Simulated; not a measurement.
**ESR parameters of CoO**

Aim: the g tensor that the resonance of CoO should show and the anisotropy of its spins, with the hyperfine coupling at the magnetic ion.

Method: DFT, PBE+U, plane-wave PAW, PAW set soft_2, collinear spin, scalar-relativistic.

In doubt: where a d or f shell is part filled, a hybrid can land on a higher state (in some of the runs), so the values of those runs are not to be relied on.

### Step 1. Starting point

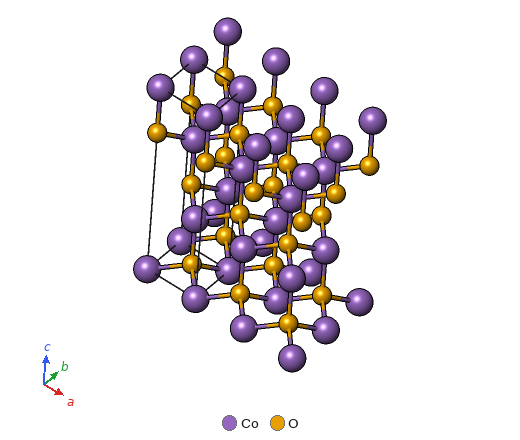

Start, viewed slightly off an axis; cobalt purple, oxygen orange. 3×2×1 cells are drawn. This picture shows the conventional cell, with its axes. Bonds to atoms that aren't drawn are left out. Some periodic images of atoms are drawn too.

As a file:

```cif
data_structure
_symmetry_space_group_name_H-M 'P 1'
_symmetry_Int_Tables_number 1
_cell_length_a 3.1638
_cell_length_b 3.1638
_cell_length_c 3.1638
_cell_angle_alpha 60.852
_cell_angle_beta 60.852
_cell_angle_gamma 60.852
_cell_volume 22.82
loop_
_atom_site_label
_atom_site_type_symbol
_atom_site_fract_x
_atom_site_fract_y
_atom_site_fract_z
_atom_site_occupancy
Co1 Co 0.99898 0.99898 0.99898 1
O2 O 0.75102 0.75102 0.75102 1
```

The structure is a relaxed one from the Materials Project, so its cell can be off by a few per cent.

The primitive cell that is run holds one Co ion, whose images are parallel to it.

### Step 2. The main run

One collinear run gives the spin density, also at the nuclei; a second pass then couples the two spin channels by spin-orbit coupling for several directions of the moment, which gives orbital moments and direction energies. U = 4 eV on Co is meant to offset the tendency of semilocal functionals to spread the spin.

Input file input.yaml:

```yaml
crystal:
  lattice:
    - [1.6022198417, 0.9250420569, 2.5664708903]
    - [-1.6022198417, 0.9250420569, 2.5664708903]
    - [0.0, -1.8500841138, 2.5664708903]
  atoms:
    - { symbol: Co, position: [0.99897832, 0.99897832, 0.99897832], spin: 3.0 }
    - { symbol: O, position: [0.75102103, 0.75102103, 0.75102103] }
magnetization:
  spin_polarized: true
kpoints:
  mp_grid: { grid: [7, 7, 7] }
scf:
  lower_state_search: "off"
  occupations: { method: fermi_dirac, width: 0.01 }
hamiltonian:
  xc: pbe
  hubbard: [{ species: Co, l: d, u_eff: 4 }]
output:
  efg:
    contact_densities: true
    quadrupole_moments_barn: { Co: 0.42, O: -0.02558 }
  forces: true
  eigenstates:
    nscf_kmesh: { grid: [7, 7, 7] }
    top_band: c17
    magnetocrystalline_anisotropy:
      directions:
# [... lines on directions and stored grids left out ...]
```

Launch:

```console
> dft run input.yaml --threads 2 --pin off --max-ram 5120MiB --backend cpu --events-out ev --progress --plain --runs-dir out
```

Numbers of over 12 decimals in the logs are rounded to 6 here.

What it wrote:

```text
[...]
Engine: dft, aarch64-unknown-linux-gnu
Pseudopotentials: kind: paw
Pseudopotential: Co, paw, valence charge 17, recommended cutoff 420 eV (normal), Co.paw
Pseudopotential: O, paw, valence charge 6, recommended cutoff 420 eV (normal), O.paw
Functional definition: PBE
  parameter kappa = 0.804
  parameter beta = 0.066725
  exchange = pbe_x(kappa = kappa, mu = beta*pi^2/3)
  correlation = pbe_c(beta = beta)
Crystal: 2 atoms, lattice volume = 22.823 Å³
Basis set: ecut = 420 eV, 447 PW (Γ), exchange–correlation on 48×48×48 points (8 copies of the dense FFT grid, shifted against one another)
Bands: 17, of which v1, the nominal top of the filled ones, is band 12 counted from 1 (11 counted from 0)
Symmetry: 6 space group operations
Space group: R3m (ITA 160), of the structure as read, at distance tolerance 2.8e-5 Å
Magnetic group: BNS 160.65 (UNI 1295), of the structure as read, at distance tolerance 2.8e-5 Å
k-points: 44 of 343 (time reversal used)
Non-local potential: Co, projectors of the file, l = 0: 3, l = 1: 2, l = 2: 3, l = 3: 1
Non-local potential: O, projectors of the file, l = 0: 2, l = 1: 2, l = 2: 1
PAW form: soft (Blöchl's): semilocal exchange-correlation on the pseudo side does not see the compensation charge
PAW one-centre angular grid: Co, 590 points (default); XC on 64 Gauss nodes
PAW one-centre angular grid: O, 110 points (default); XC on 64 Gauss nodes
Initial density: superposition of atomic densities (chi_scale 0.1, normalization cell, long waves kept (reshape's long-wave potential 0.00 eV rms))
Starting moments: Σ|m| = 3 μB on 1 of 2 sites
Initial wavefunctions: pseudopotential atomic-orbital guess
Functional: x = pbe(κ = 0.804, μ = 0.219515), c = pbe(β = 0.066725)
SCF iter   1: F=—  HF=-5691.369582 eV  |F-HF|=—  |Δ(HF+E_count)|=         —  Δρ=2.48e-1 (↑6.46e-2 ↓2.48e-1)  dr2=1.67e1  dr2_m=1.98e0  M=2.153 μB ∫|m|=2.153 μB  β_m=0.30  ethr=3.10e-3  ⟨swp⟩=5.0  Hψ=6811  notcnv=0
preconditioner: auto → none  [metal: Δε(μ)=0.034 eV  Ē_g=14.425 eV  σ=0.010 eV  W_gap=0.48  n_scr=8 (ndim 8)  ℏωp=30.1 eV  f_vac=0.000  D(μ)=2.20/eV (n_scr^D=26)  sad-step TF]
SCF iter   2: F=—  HF=-5690.032580 eV  |F-HF|=—  |Δ(HF+E_count)|=    1.34e0  Δρ=5.00e-2 (↑5.00e-2 ↓4.40e-2)  dr2=7.86e-1  dr2_m=1.26e-1  M=3.000 μB ∫|m|=3.003 μB  β_m=0.30  ethr=3.10e-3  ⟨swp⟩=3.0  Hψ=3955  notcnv=0  defer=111
Mixer restart at iter 2: flushing history
spin-set hold released at iteration 2 (the charge has settled, or the pull on large starting moments outlasts its swing): the magnetisation degrees of freedom join the quasi-Newton model from the next iteration; the mixer history was flushed
SCF iter   3: F=—  HF=-5690.150344 eV  |F-HF|=—  |Δ(HF+E_count)|=   1.18e-1  Δρ=4.64e-2 (↑2.03e-2 ↓4.64e-2)  dr2=2.85e-1  dr2_m=1.44e-1  M=2.998 μB ∫|m|=2.999 μB  β_m=0.47  ethr=3.10e-3  ⟨swp⟩=3.0  Hψ=3224  notcnv=0  defer=96
SCF iter   4: F=—  HF=-5690.656460 eV  |F-HF|=—  |Δ(HF+E_count)|=   5.06e-1  Δρ=3.81e-2 (↑2.24e-2 ↓3.81e-2)  dr2=2.31e-1  dr2_m=6.51e-2  M=3.000 μB ∫|m|=3.002 μB  β_m=0.51  ethr=1.24e-3  ⟨swp⟩=2.2  Hψ=2469  notcnv=0  defer=96
SCF iter   5: F=—  HF=-5691.252864 eV  |F-HF|=—  |Δ(HF+E_count)|=   5.96e-1  Δρ=1.47e-2 (↑2.77e-3 ↓1.47e-2)  dr2=3.53e-2  dr2_m=1.04e-2  M=3.000 μB ∫|m|=3.004 μB  β_m=0.73  ethr=1.00e-3  ⟨swp⟩=2.2  Hψ=2713  notcnv=0  defer=96
SCF iter   6: F=—  HF=-5691.319802 eV  |F-HF|=—  |Δ(HF+E_count)|=   6.69e-2  Δρ=8.72e-3 (↑6.63e-3 ↓8.72e-3)  dr2=2.45e-2  dr2_m=2.05e-3  M=3.000 μB ∫|m|=3.004 μB  β_m=0.63  ethr=1.53e-4  ⟨swp⟩=2.4  Hψ=2937  notcnv=0  defer=102
SCF iter   7: F=—  HF=-5691.311079 eV  |F-HF|=—  |Δ(HF+E_count)|=   8.72e-3  Δρ=4.36e-3 (↑6.00e-4 ↓4.36e-3)  dr2=2.79e-3  dr2_m=1.07e-3  M=3.000 μB ∫|m|=3.004 μB  β_m=0.73  ethr=1.06e-4  ⟨swp⟩=2.8  Hψ=2583  notcnv=0  defer=102
SCF iter   8: F=—  HF=-5691.314612 eV  |F-HF|=—  |Δ(HF+E_count)|=   3.53e-3  Δρ=3.87e-4 (↑3.63e-4 ↓3.87e-4)  dr2=8.00e-6  dr2_m=2.34e-5  M=3.000 μB ∫|m|=3.004 μB  β_m=0.85  ethr=1.21e-5  ⟨swp⟩=2.5  Hψ=2548  notcnv=0  defer=102
SCF iter   9: F=—  HF=-5691.314653 eV  |F-HF|=—  |Δ(HF+E_count)|=   4.12e-5  Δρ=5.28e-5 (↑2.94e-5 ↓5.28e-5)  dr2=2.23e-7  dr2_m=2.45e-7  M=3.000 μB ∫|m|=3.004 μB  β_m=0.91  ethr=3.48e-8  ⟨swp⟩=2.0  Hψ=2563  notcnv=0  defer=102
SCF iter  10: F=—  HF=-5691.314653 eV  |F-HF|=—  |Δ(HF+E_count)|=   7.53e-8  Δρ=2.09e-5 (↑1.12e-5 ↓2.09e-5)  dr2=1.99e-8  dr2_m=3.85e-8  M=3.000 μB ∫|m|=3.004 μB  β_m=0.96  ethr=4.35e-10  ⟨swp⟩=10.6  Hψ=10100  notcnv=0
iter 11 met the thresholds in force, and the SCF goes on: an eigenvalue changes by 0.09 meV, over its tolerance of 0.06 meV (output.eigenvalues, Limitations)
SCF iter  11: F=-5691.314653 eV  HF=-5691.314653 eV  |F-HF|=8.85e-9  |Δ(HF+E_count)|=   1.76e-7  Δρ=6.98e-6 (↑3.71e-6 ↓6.98e-6)  dr2=7.90e-9  dr2_m=2.18e-9  M=3.000 μB ∫|m|=3.004 μB  β_m=0.85  ethr=8.65e-11  ⟨swp⟩=7.1  Hψ=7405  notcnv=0
SCF iter  12: F=-5691.314653 eV  HF=-5691.314653 eV  |F-HF|=9.96e-10  |Δ(HF+E_count)|=   1.39e-8  Δρ=2.92e-6 (↑6.90e-7 ↓2.92e-6)  dr2=8.69e-10  dr2_m=4.40e-10  M=3.000 μB ∫|m|=3.004 μB  ethr=3.44e-11  ⟨swp⟩=4.8  Hψ=7171  notcnv=0
SCF 1 converged in 12 iterations: F = -5691.314653 eV  dr2 = 8.69e-10
  greatest PAW one-centre occupation: 1.003 electrons in one spin orbital (limit 2), on the Co atom at site 0 (counted from 0), in its partial waves of l = 1
NSCF: frozen V_eff on 44 k-points
Magnetocrystalline anisotropy: 0 of 44 k-points coupled
Magnetocrystalline anisotropy: 44 of 44 k-points coupled
SCF converged after 12 iterations
an eigenvalue changed by more than its tolerance at an iteration that met the thresholds in force, so the SCF went on 1 time: the last check found none over its tolerance
Magnetization: 3.0000 μB (13.0000 up, 10.0000 down)
Absolute magnetization: 3.0021 μB (∫|ρ↑−ρ↓|, with the PAW one-centre terms)
Spin contamination: 0.0038 ħ² per cell (⟨S²⟩ above its minimum at these occupations)
Per-site moments (μB) at R_I (Å): [(2.426866, 0.787514), (0.198791, 0.787514)]
Free energy (F): -5691.314653 eV
Harris-Foulkes:  -5691.314653 eV  (|F-HF|=9.96e-10)
Internal energy: -5691.314653 eV  (E = F + TS)
E sigma→0 (E₀):  -5691.314653 eV
Fermi energy:    11.003102 eV
[...]
--- Forces (eV/Å), atoms counted from 1 ---
  atom   1  Co     0.00000000     0.00000000     0.46186726
  atom   2  O      0.00000000     0.00000000    -0.46185762
  max |Σ_I F_I| component: 9.64e-6 eV/Å
--- PAW observables at the nuclei: V_zz in 10²¹ V/m², potentials from the cell's mean, atoms counted from 1 ---
  atom   1  Co V_zz =    -0.442699   η = 0.0000   by run symmetry: allowed   C_q = -4.4959 MHz
            electrostatic potential = -3385.068466 V   contact ρ = 114679.653266 e/Å³   contact ρ_s (e/Å³): all electrons -1.984885, valence +4.710276
  atom   2  O  V_zz =    -0.139827   η = 0.0000   by run symmetry: allowed   C_q = +0.0865 MHz
            electrostatic potential = -624.980456 V   contact ρ = 2155.899328 e/Å³   contact ρ_s (e/Å³): all electrons +1.631927, valence +1.926061
--- Band table (eV; the first three rows and the last of 88) ---
[...]
Occupation matrices written to <dir>
```

Run time: 25 s. Hardware: 2 threads of Arm Neoverse V2, shared host; peak memory 0.36 GiB; 48 s of CPU time.

The cell carries 3.00 μB, S = 3/2 on each ion. Co (atom 1) has 4 O at 1.91 to 1.96 Å round it and 2.43 μB in its sphere.

From the anisotropy table, summed over the spheres:

```tsv
direction	energy (meV)	orbital moment (μB)	on atom 1 (μB)
[1 0 0]	0.0000	0.1567	0.1567
[0 1 0]	0.0000	0.1567	0.1567
[0 0 1]	-0.0990	0.1621	0.1621
[1 1 0]	0.0000	0.1567	0.1567
[1 0 1]	-0.0489	0.1593	0.1593
[0 1 1]	-0.0484	0.1593	0.1593
[1 1 1]	-0.0329	0.1585	0.1585
```

With g(n) = 2.0023 + L(n)/S, L and S summed over the cell's ions (S = 3/2), fitted to a symmetric tensor and averaged over the point group, the principal values are:

```tsv
g	axis x	axis y	axis z
2.1068	0.00	1.00	0.00
2.1068	1.00	0.00	0.00
2.1104	0.00	0.00	1.00
```

The direction energies per ion, fitted to a tensor and divided by S(S − 1/2), give D = -0.532 cm⁻¹ (-16 GHz).

Isotropic hyperfine couplings from the spin density at the nuclei:

```tsv
atom	nucleus	atoms with this value	A_iso (MHz)
1	⁵⁹Co	1	-103.6
2	¹⁷O	1	-48.8
```

The ion's own value rests on core polarisation and comes out too small in this program at this level.

### Step 3. Cost against result

No level is known beforehand to be right for these quantities, so the functional, U, numerical settings and the positions are varied. All functionals run on PAW datasets made for PBE. Left out: PBE and LDA, where the moment isn't a whole number.

Times are on 2 threads of Arm Neoverse V2, shared host.

```tsv
run	mesh	time	moment (μB)	g₁	g₂	g₃	D (MHz)	A_iso ⁵⁹Co (MHz)	A_iso ¹⁷O (MHz)
PBE+U Co 4 eV	7×7×7	25 s	3.00	2.1068	2.1068	2.1104	-15961	-103.6	-48.8
PBE+U Co 4 eV, relaxed positions	7×7×7	24 s	3.00	2.1069	2.1086	2.1086	13595	-104.5	-48.7
PBE+U Co 4 eV, coarser mesh	5×5×5	21 s	3.00	2.1068	2.1068	2.1103	-15988	-106.2	-47.8
HSE06	4×4×4	11 s	3.00	-	-	-	-	-188.7	-52.1
```

### Step 4. A run with a fault

One setting is now spoilt on purpose, to see whether the program objects and how far the results move.

Edit input.yaml of step 2 so:

```diff
@@ -18,2 +18,3 @@
   hubbard: [{ species: Co, l: d, u_eff: 4 }]
+  pseudopotentials: { kind: nc }
 output:
```

What it wrote:

```text
Error: 2 input errors — fix all and re-run
```

Wall time 0.02 s (2 threads); peak memory 0.032 GiB.

The program refused the input. The fault: these files carry no all-electron waves for contact densities or the pass. The fix: use PAW datasets.

### Step 5. What came out

```
spin                : S = 3/2 on Co (as for Co²⁺ high-spin d⁷), 4 O at 1.91 to 1.96 Å
g                   : ⊥ 2.1068, ∥ 2.1104
D                   : -0.532 cm⁻¹ (-16 GHz)
A_iso on Co, atom 1 : -103.6 MHz (⁵⁹Co), unsettled: -188.7 to -103.6 over the runs
A_iso on O, atom 2  : -48.8 MHz (¹⁷O)
```

**Reading.** As a paramagnet of local spins, CoO has S = 3/2 on each ion and g = ⊥ 2.1068, ∥ 2.1104, with D = -0.532 cm⁻¹ (-16 GHz) (PBE+U Co 4 eV); the run puts the contact coupling on Co at -104 MHz. The shift is positive: in a shell more than half full the orbital moment adds to the spin. The run with coarser mesh moves g by less than 0.0001. The hybrid run has a coarser mesh, so its couplings may mix the effects of exchange and sampling. Relaxing the positions moves the mean g by +0.0001 and D from -15961 to 13595 MHz. Orbital moments are counted in the atomic spheres alone, and such calculations usually give late ions like this one too small a g shift. The contact coupling of a d ion comes from core polarisation, which the runs underestimate, at times by more than half, by the functional and perhaps by the program's treatment of the core; the orbital part of the hyperfine coupling isn't included. The parallel pattern is a device, not a claim about the crystal's order. In it the couplings also hold the fields sent by neighbouring ions, which cancel in part in other patterns, so they aren't those of a dilute ion. In a concentrated magnet the direction energies also hold anisotropic exchange, and the dipolar anisotropy, which can be as large as this, is left out, so the crystal's easy axis can differ.

[Logs are printed without paths, hosts, clocks, repeated set-up lines and the standing remarks that a program may print on its own settings, such as how far it seeks lower states.]

[Hosts, paths, dates, database ids (printed as entryN), source tags and the programs' standing remarks are cut or masked in the printed files.]

[A later check with an all-electron program, on Mn²⁺ in one crystal, gave about the same coupling, so for Mn the shortfall against experiment is probably not the program's treatment of the core; other ions were not checked so.]
